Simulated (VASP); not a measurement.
# V3Sb2: structure and properties in VASP, part 3 of 7

Aim: relax V3Sb2, then compute properties on the relaxed cell. The start is a computed cell from the Materials Project.

VASP 6.6.1; LDA, spin-polarised from a ferromagnetic start; plane waves and PAW (V_sv, Sb).

So far. Step 3 (Second relaxation): It ends with a largest force of 0.009 eV/Å and a pressure of -0.04 GPa. The volume moved by under 0.01 %: the run met its threshold at the first step. Step 4 (Density, ELF and potential (LDA)): In this run the pressure is -0.04 GPa, small enough to go on.

## 5. Band structure (LDA)

Levels along the symmetry lines show where the bands peak and cross; KPOINTS_OPT computes them in the converged potential.

Contents of INCAR:

```
SYSTEM = V3Sb2
PREC = Accurate
ENCUT = 400
EDIFF = 1E-06
NELM = 100
ISMEAR = 1
SIGMA = 0.2
LREAL = .FALSE.
ALGO = Normal
GGA = CA
NBANDS = 86
ISPIN = 2
MAGMOM = 2 2 2 2 2 2 0 0 0 0
LASPH = .TRUE.
LMAXMIX = 4
LORBIT = 11
LWAVE = .FALSE.
LCHARG = .FALSE.
KPAR = 8
```

Contents of POSCAR:

```
V3Sb2
1.0
   -5.3988009902      0.0000000000      0.0000000000
    2.6994004951     -4.6754988076      0.0000000000
    2.6994004951      1.5584996025      6.6653027918
V Sb
6 4
Direct
    0.7299257439      0.6016045548      0.3315302987
    0.7299257439      0.1283211891      0.3315302987
    0.2032091096      0.6016045548      0.3315302987
    0.7967908904      0.3983954452      0.6684697013
    0.2700742561      0.3983954452      0.6684697013
    0.2700742561      0.8716788109      0.6684697013
    0.2195697718      0.1097848859      0.3293546577
    0.7804302282      0.8902151141      0.6706453423
    0.6618531400      0.3309265700      0.9927797100
    0.3381468600      0.6690734300      0.0072202900
```

Contents of KPOINTS:

```
Automatic mesh
0
Gamma
6 6 6
0 0 0
```

Contents of KPOINTS_OPT:

```
Line mode
12
Line-mode
Reciprocal
  0.00000000   0.00000000   0.00000000 GAMMA
  0.00000000  -0.50000000   0.00000000 L

  0.00000000  -0.50000000   0.00000000 L
 -0.40623079  -0.29688461   0.20311539 B1

 -0.29688461  -0.29688461  -0.20311539 B
  0.00000000   0.00000000  -0.50000000 Z

  0.00000000   0.00000000  -0.50000000 Z
  0.00000000   0.00000000   0.00000000 GAMMA

  0.00000000   0.00000000   0.00000000 GAMMA
 -0.35155770  -0.35155770   0.35155770 X

 -0.35155770  -0.29688461   0.00000000 Q
 -0.50000000   0.00000000   0.00000000 F

 -0.50000000   0.00000000   0.00000000 F
 -0.44532691   0.00000000  -0.20311539 P1

 -0.44532691   0.00000000  -0.20311539 P1
  0.00000000   0.00000000  -0.50000000 Z

  0.00000000  -0.50000000   0.00000000 L
  0.00000000  -0.44532691  -0.35155770 P
```

PAW data sets: V_sv and Sb (LDA family, release 64).

On the command line:

```
$ mpirun -np 8 vasp_std
```

Log:

```text
[... set-up lines as in an earlier step ...]
 entering main loop
       N       E                     dE             d eps       ncg     rms          rms(c)
DAV:   1     0.122552065728E+04    0.12255E+04   -0.44856E+04 11672   0.967E+02
DAV:   2    -0.203807906260E+02   -0.12459E+04   -0.11870E+04 11520   0.371E+02
DAV:   3    -0.838895234699E+02   -0.63509E+02   -0.61210E+02 12240   0.977E+01
DAV:   4    -0.851917225625E+02   -0.13022E+01   -0.12958E+01 12202   0.141E+01
DAV:   5    -0.852148459449E+02   -0.23123E-01   -0.23122E-01 12118   0.208E+00    0.506E+01
DAV:   6    -0.811830232113E+02    0.40318E+01   -0.24495E+01 11670   0.272E+01    0.127E+01
DAV:   7    -0.810401025884E+02    0.14292E+00   -0.35527E+00 12092   0.111E+01    0.121E+01
DAV:   8    -0.808132152048E+02    0.22689E+00   -0.85386E-01 12018   0.470E+00    0.309E+00
DAV:   9    -0.807946242875E+02    0.18591E-01   -0.71182E-02 12184   0.106E+00    0.100E+00
DAV:  10    -0.807918931279E+02    0.27312E-02   -0.10033E-02 12006   0.447E-01    0.376E-01
DAV:  11    -0.807919065055E+02   -0.13378E-04   -0.61657E-04 12264   0.124E-01    0.956E-02
DAV:  12    -0.807918567223E+02    0.49783E-04   -0.99086E-05 12110   0.512E-02    0.480E-02
DAV:  13    -0.807918582460E+02   -0.15238E-05   -0.53150E-05 12128   0.333E-02    0.212E-02
DAV:  14    -0.807918590797E+02   -0.83372E-06   -0.37436E-06 10288   0.101E-02
   1 F= -.80791859E+02 E0= -.80782783E+02  d E =-.272291E-01  mag=    -0.0003
 Start KPOINTS_OPT (optional k-point list driver)
k-point batch [1-32\108]
       N       E                     dE             ncg
DAV:   1     0.108118946201E+04   -0.50675E+05    11864
DAV:   2    -0.383100377637E+05   -0.39391E+05    11676
DAV:   3    -0.403658045935E+05   -0.20558E+04    12048
DAV:   4    -0.404092659773E+05   -0.43461E+02    12058
DAV:   5    -0.404100648459E+05   -0.79887E+00    11864
DAV:   6    -0.404100984729E+05   -0.33627E-01    12520
DAV:   7    -0.404100995110E+05   -0.10381E-02    11996
DAV:   8    -0.404100995748E+05   -0.63796E-04    10666
DAV:   9    -0.404100995772E+05   -0.23606E-05     7664
DAV:  10    -0.404100995775E+05   -0.38870E-06     6670
[...]
k-point batch [97-108\108]
       N       E                     dE             ncg
DAV:   1     0.348910584392E+05   -0.23657E+05     4400
DAV:   2     0.200520805173E+05   -0.14839E+05     4336
DAV:   3     0.192826087385E+05   -0.76947E+03     4602
DAV:   4     0.192656437425E+05   -0.16965E+02     4490
DAV:   5     0.192653489404E+05   -0.29480E+00     4470
DAV:   6     0.192653368577E+05   -0.12083E-01     4674
DAV:   7     0.192653364909E+05   -0.36676E-03     4494
DAV:   8     0.192653364670E+05   -0.23909E-04     3938
DAV:   9     0.192653364661E+05   -0.93607E-06     2822
```

Run time: 2.8 min. Hardware: 8 MPI ranks of AMD EPYC 9R45, shared host; peak memory 6.6 GiB.

OUTCAR, selected parts (step 5):

```text
   k-points           NKPTS =     32   k-points in BZ     NKDIM =     32   number of bands    NBANDS=     86

   NELECT =      98.0000    total number of electrons

 E-fermi :  10.4718

 spin component 1
 k-point     1 :       0.0000    0.0000    0.0000
  band No.  band energies     occupation
    ...
     45       9.2432      1.00000
     46       9.3864      1.00000
     47       9.7296      1.00000
     48       9.7296      1.00000
     49       9.9143      1.00029
     50      10.9779     -0.00101
     51      11.5178     -0.00000
     52      11.5178     -0.00000
     53      11.6698     -0.00000
     54      11.6698     -0.00000
    ...

 k-point     2 :       0.1667   -0.0000    0.0000
  band No.  band energies     occupation
    ...
     45       9.2507      1.00000
     46       9.2848      1.00000
     47       9.7920      1.00001
     48       9.9158      1.00030
     49      10.3031      1.00034
     50      10.8933     -0.00556
     51      11.2962     -0.00000
     52      11.4967     -0.00000
     53      11.5977     -0.00000
     54      11.6947     -0.00000
    ...

  Total       -0.0887030     -0.0887030     -0.0308110      0.0000000      0.0000000      0.0000000
  in kB       -0.8447028     -0.8447028     -0.2934078      0.0000000      0.0000000      0.0000000
  external PRESSURE =      -0.6609378 kB  Pullay stress =       0.0000000 kB

 POSITION                                       TOTAL-FORCE (eV/Angst)
 -----------------------------------------------------------------------------------
     -1.42182     -2.29611      2.20975        -0.003221      0.001860     -0.000968
     -2.69940     -0.08328      2.20975        -0.000000     -0.003720     -0.000968
      1.42182     -2.29611      2.20975         0.003221      0.001860     -0.000968
     -1.42182     -0.82089      4.45555        -0.003221     -0.001860      0.000968
      1.42182     -0.82089      4.45555         0.003221     -0.001860      0.000968
      2.69940     -3.03372      4.45555         0.000000      0.003720      0.000968
     -0.00000     -0.00000      2.19525         0.000000     -0.000000      0.008999
      0.00000     -3.11700      4.47005        -0.000000      0.000000     -0.008999
      0.00000     -0.00000      6.61718        -0.000000      0.000000     -0.002769
     -0.00000     -3.11700      0.04813         0.000000     -0.000000      0.002769
 -----------------------------------------------------------------------------------
    total drift:                               -0.000000     -0.000000     -0.000000

  FREE ENERGIE OF THE ION-ELECTRON SYSTEM (eV)
  ---------------------------------------------------
  free  energy   TOTEN  =       -80.7918590797 eV

  energy  without entropy=      -80.7646299319  energy(sigma->0) =      -80.78278270

 magnetization (x)
# of ion       s       p       d       tot
------------------------------------------
    1       -0.000  -0.000  -0.000  -0.000
    2       -0.000  -0.000  -0.000  -0.000
    3       -0.000  -0.000  -0.000  -0.000
    4       -0.000  -0.000  -0.000  -0.000
    5       -0.000  -0.000  -0.000  -0.000
    6       -0.000  -0.000  -0.000  -0.000
    7        0.000  -0.000  -0.000  -0.000
    8        0.000  -0.000  -0.000  -0.000
    9        0.000   0.000  -0.000   0.000
   10        0.000   0.000  -0.000   0.000
--------------------------------------------------
tot         -0.000  -0.000  -0.000  -0.000

[... 8 parts as in an earlier step ...]

[... 13 further parts left out ...]
```

Spin-orbit coupling is off here; with elements this heavy it splits and shifts levels by tenths of an eV or more. The cell is typed on its shortest vectors, so the axes of tensors and the coordinates of k-points follow the printed cell and not the standard setting.

Numbers from this step:

```yaml
scf_cycles: 14
bands: 86
pressure: -0.06609 GPa
```

Both spin channels agree. The electronic bands at the labelled points (eV, zero at the Fermi level; # counts the bands kept):

| point | #19 | #20 | #21 | #22 | #23 | #24 | #25 | #26 |
| --- | --- | --- | --- | --- | --- | --- | --- | --- |
| Γ | -1.09 | -0.74 | -0.74 | -0.56 | 0.51 | 1.05 | 1.05 | 1.20 |
| L | -0.66 | -0.24 | -0.22 | -0.15 | -0.09 | 0.63 | 0.75 | 0.89 |
| B1 | -0.42 | -0.39 | -0.31 | -0.22 | 0.10 | 0.48 | 0.58 | 0.69 |
| jump to B | -0.42 | -0.39 | -0.31 | -0.22 | 0.10 | 0.48 | 0.58 | 0.69 |
| Z | -1.27 | -1.07 | -0.59 | -0.59 | 0.54 | 1.03 | 1.03 | 1.12 |
| Γ | -1.09 | -0.74 | -0.74 | -0.56 | 0.51 | 1.05 | 1.05 | 1.20 |
| X | -0.58 | -0.43 | -0.38 | -0.03 | 0.25 | 0.36 | 0.48 | 0.76 |
| jump to Q | -0.58 | -0.43 | -0.38 | -0.03 | 0.25 | 0.36 | 0.48 | 0.76 |
| F | -0.61 | -0.48 | -0.17 | -0.03 | 0.15 | 0.20 | 0.53 | 0.99 |
| P1 | -0.70 | -0.48 | -0.12 | -0.09 | -0.08 | 0.33 | 0.74 | 0.94 |
| Z | -1.27 | -1.07 | -0.59 | -0.59 | 0.54 | 1.03 | 1.03 | 1.12 |
| jump to L | -0.66 | -0.24 | -0.22 | -0.15 | -0.09 | 0.63 | 0.75 | 0.89 |
| P | -0.70 | -0.48 | -0.12 | -0.09 | -0.08 | 0.33 | 0.74 | 0.94 |

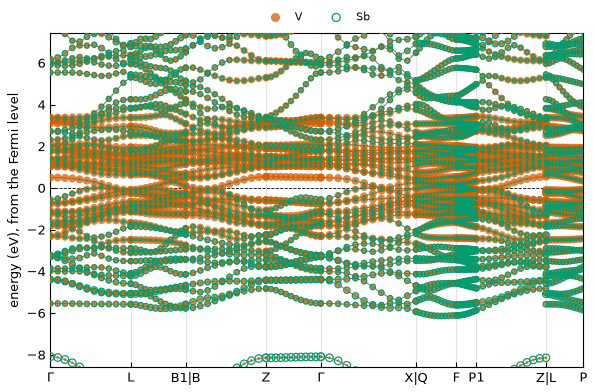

Electronic bands along the path; dots are coloured as in the legend, and their area grows with the weight.

There is no gap at this level.

## 6. Total and projected DOS (LDA)

Here the states are counted by energy and projected on the atoms. The mesh is finer than in the run before.

Edit INCAR of step 5 so:

```diff
@@ -5,3 +5,3 @@
 NELM = 100
-ISMEAR = 1
+ISMEAR = -5
 SIGMA = 0.2
@@ -19 +19,2 @@
 KPAR = 8
+NEDOS = 2001
```

POSCAR is that of step 5.

Contents of KPOINTS:

```
Automatic mesh
0
Gamma
9 9 9
0 0 0
```

On the command line:

```
$ mpirun -np 8 vasp_std
```

Log:

```text
[... set-up lines as in an earlier step ...]
 entering main loop
       N       E                     dE             d eps       ncg     rms          rms(c)
DAV:   1     0.122523688386E+04    0.12252E+04   -0.44838E+04 30984   0.966E+02
DAV:   2    -0.198239561772E+02   -0.12451E+04   -0.11860E+04 30582   0.371E+02
DAV:   3    -0.838698688354E+02   -0.64046E+02   -0.61727E+02 32464   0.981E+01
DAV:   4    -0.851898365649E+02   -0.13200E+01   -0.13141E+01 32316   0.143E+01
DAV:   5    -0.852131641718E+02   -0.23328E-01   -0.23326E-01 32158   0.209E+00    0.505E+01
DAV:   6    -0.811815503126E+02    0.40316E+01   -0.24464E+01 31024   0.271E+01    0.126E+01
DAV:   7    -0.810414050269E+02    0.14015E+00   -0.35273E+00 32006   0.111E+01    0.121E+01
DAV:   8    -0.808053590007E+02    0.23605E+00   -0.86263E-01 31932   0.475E+00    0.306E+00
DAV:   9    -0.807867072339E+02    0.18652E-01   -0.72892E-02 32164   0.107E+00    0.101E+00
DAV:  10    -0.807843849733E+02    0.23223E-02   -0.98569E-03 31928   0.451E-01    0.407E-01
DAV:  11    -0.807845500221E+02   -0.16505E-03   -0.83687E-04 32698   0.137E-01    0.110E-01
DAV:  12    -0.807845847828E+02   -0.34761E-04   -0.12158E-04 32194   0.610E-02    0.574E-02
DAV:  13    -0.807846111207E+02   -0.26338E-04   -0.61468E-05 32306   0.349E-02    0.268E-02
DAV:  14    -0.807846203730E+02   -0.92523E-05   -0.53826E-06 27884   0.112E-02    0.120E-02
DAV:  15    -0.807846213149E+02   -0.94196E-06   -0.78675E-07 19524   0.403E-03
   1 F= -.80784621E+02 E0= -.80784621E+02  d E =0.000000E+00  mag=     0.0035
 -----------------------------------------------------------------------------
|                                                                             |
|           W    W    AA    RRRRR   N    N  II  N    N   GGGG   !!!           |
|           W    W   A  A   R    R  NN   N  II  NN   N  G    G  !!!           |
|           W    W  A    A  R    R  N N  N  II  N N  N  G       !!!           |
|           W WW W  AAAAAA  RRRRR   N  N N  II  N  N N  G  GGG   !            |
|           WW  WW  A    A  R   R   N   NN  II  N   NN  G    G                |
|           W    W  A    A  R    R  N    N  II  N    N   GGGG   !!!           |
|                                                                             |
|     Tetrahedron method does not include variations of the Fermi             |
|     occupations, so forces and stress will be inaccurate. We suggest        |
|     using a different smearing scheme ISMEAR = 1 or 2 for metals in         |
|     relaxations.                                                            |
|                                                                             |
 -----------------------------------------------------------------------------
```

Elapsed: 2.7 min, on 8 MPI ranks; peak memory 8 GiB.

From OUTCAR (step 6):

```text
   k-points           NKPTS =     85   k-points in BZ     NKDIM =     85   number of bands    NBANDS=     86

   NELECT =      98.0000    total number of electrons

 E-fermi :  10.4601

 spin component 1
 k-point     1 :       0.0000    0.0000    0.0000
  band No.  band energies     occupation
    ...
     45       9.2409      1.00000
     46       9.3852      1.00000
     47       9.7267      1.00000
     48       9.7267      1.00000
     49       9.9154      1.00000
     50      10.9747      0.00000
     51      11.5138      0.00000
     52      11.5138      0.00000
     53      11.6661      0.00000
     54      11.6661      0.00000
    ...

 k-point     2 :       0.1111    0.0000   -0.0000
  band No.  band energies     occupation
    ...
     45       9.2135      1.00000
     46       9.3075      1.00000
     47       9.7613      1.00000
     48       9.8253      1.00000
     49      10.1507      1.00000
     50      10.9417      0.00000
     51      11.4294      0.00000
     52      11.5324      0.00000
     53      11.5598      0.00000
     54      11.6649      0.00000
    ...

  Total       -0.0990516     -0.0990516      0.0455809      0.0000000     -0.0000000      0.0000000
  in kB       -0.9432506     -0.9432506      0.4340582      0.0000000     -0.0000000      0.0000000
  external PRESSURE =      -0.4841477 kB  Pullay stress =       0.0000000 kB

 POSITION                                       TOTAL-FORCE (eV/Angst)
 -----------------------------------------------------------------------------------
     -1.42182     -2.29611      2.20975        -0.004017      0.002319     -0.011692
     -2.69940     -0.08328      2.20975         0.000000     -0.004638     -0.011692
      1.42182     -2.29611      2.20975         0.004017      0.002319     -0.011692
     -1.42182     -0.82089      4.45555        -0.004017     -0.002319      0.011692
      1.42182     -0.82089      4.45555         0.004017     -0.002319      0.011692
      2.69940     -3.03372      4.45555         0.000000      0.004638      0.011692
     -0.00000     -0.00000      2.19525         0.000000     -0.000000      0.009028
      0.00000     -3.11700      4.47005         0.000000      0.000000     -0.009028
      0.00000     -0.00000      6.61718         0.000000      0.000000     -0.000290
     -0.00000     -3.11700      0.04813         0.000000     -0.000000      0.000290
 -----------------------------------------------------------------------------------
    total drift:                               -0.000000     -0.000000     -0.000000

  FREE ENERGIE OF THE ION-ELECTRON SYSTEM (eV)
  ---------------------------------------------------
  free  energy   TOTEN  =       -80.7846213149 eV

  energy  without entropy=      -80.7846213149  energy(sigma->0) =      -80.78462131

 magnetization (x)
# of ion       s       p       d       tot
------------------------------------------
    1        0.000   0.000   0.001   0.001
    2        0.000   0.000   0.001   0.001
    3        0.000   0.000   0.001   0.001
    4        0.000   0.000   0.001   0.001
    5        0.000   0.000   0.001   0.001
    6        0.000   0.000   0.001   0.001
    7       -0.000   0.000   0.000   0.000
    8       -0.000   0.000   0.000   0.000
    9       -0.000  -0.000   0.000  -0.000
   10       -0.000  -0.000   0.000  -0.000
--------------------------------------------------
tot          0.000   0.000   0.005   0.005

[... 6 parts as in an earlier step ...]

[... 15 further parts left out ...]
```

With tetrahedra the forces and stress of a metal are not exact derivatives of the energy.

This step gave:

```yaml
scf_cycles: 15
irreducible_k_points: 85
free_energy_toten: -80.7846 eV
fermi_energy: 10.46 eV
pressure: -0.04841 GPa
moment_of_the_cell_from_the_last_line_of_the_log: 0 μB
dos_at_the_fermi_level: 11.70 states/eV/cell
```

The density of states has structure finer than the step of the table below, so its rows give means over 1 eV, whole bins alone (the curve runs from -12.0 to 1.28 eV). Peaks (eV: height): total -3.4: 13.3, -1.3: 16.1, -0.7: 14.4, 0.0: 13.3; V d -2.9: 4.29, -1.3: 10.8, -0.7: 10.3, 0.0: 9.72; Sb p -5.4: 1.43, -4.5: 1.29, -3.4: 3.17, -2.9: 2.49; V p -3.4: 0.682, -3.0: 0.505, -2.5: 0.402, -1.3: 0.5; V s -5.5: 0.644, -5.0: 0.588, -4.5: 0.396, -2.5: 0.357.

States under -12.0 eV and over 1.3 eV are left out; both spin channels agree and are summed. Table of density of states by energy, zero at the Fermi level; means over each step; values in states/eV/cell:

| energy (eV) | total | V d | Sb p | V p | V s | Sb d | Sb s |
| --- | --- | --- | --- | --- | --- | --- | --- |
| -11 | 1.78 | 0.0246 | 0.0240 | 0.0347 | 0.0923 | 4.3e-4 | 0.854 |
| -10 | 4.13 | 0.180 | 0.0385 | 0.112 | 0.0828 | 0.00239 | 2.19 |
| -9 | 1.12 | 0.0561 | 0.0208 | 0.0243 | 0.0137 | 0.00189 | 0.614 |
| -8 | 0.177 | 0.0121 | 0.00140 | 0.00354 | 8.4e-4 | 3.5e-4 | 0.104 |
| -7 | 0 | 0 | 0 | 0 | 0 | 0 | 0 |
| -6 | 1.62 | 0.108 | 0.363 | 0.0505 | 0.246 | 0.00244 | 0.0233 |
| -5 | 4.57 | 0.557 | 1.07 | 0.155 | 0.427 | 0.0131 | 0.101 |
| -4 | 5.41 | 1.28 | 1.24 | 0.239 | 0.256 | 0.0227 | 0.0743 |
| -3 | 7.13 | 2.34 | 1.51 | 0.327 | 0.125 | 0.0407 | 0.0463 |
| -2 | 6.34 | 3.06 | 0.645 | 0.276 | 0.217 | 0.0723 | 0.0476 |
| -1 | 12.1 | 8.28 | 0.491 | 0.330 | 0.156 | 0.119 | 0.0268 |
| 0 | 7.40 | 5.56 | 0.244 | 0.172 | 0.0322 | 0.0709 | 0.0182 |

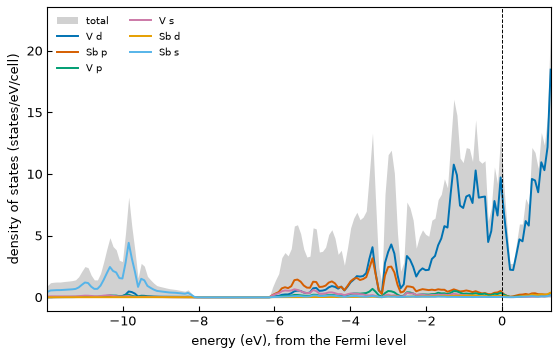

Density of states, plotted against energy.

The finer mesh and the other smearing move the Fermi level by -0.01 eV from the 6×6×6 run, a small shift, which tests the Fermi level alone. Of the states within 0.3 eV of the Fermi level, the largest shares in the PAW spheres are V d 75 %. The rest lies in smaller channels or between the spheres.

(Part 3 of 7 ends here.)

[Lines on the potential files, build, host, timing and source positions are cut from VASP's logs without a mark.]

[Logs are printed without paths, hosts, clocks, repeated set-up lines and the standing remarks that a program may print on its own settings, such as how far it seeks lower states.]

[Hosts, paths, dates, database ids (printed as entryN), source tags and the programs' standing remarks are cut or masked in the printed files.]

[A measured line is paired with the nearest computed mode of its activity, which favours agreement.]

[In band tables of VASP the shares of atoms and orbitals are scaled to a sum of 1 inside the atoms' spheres.]
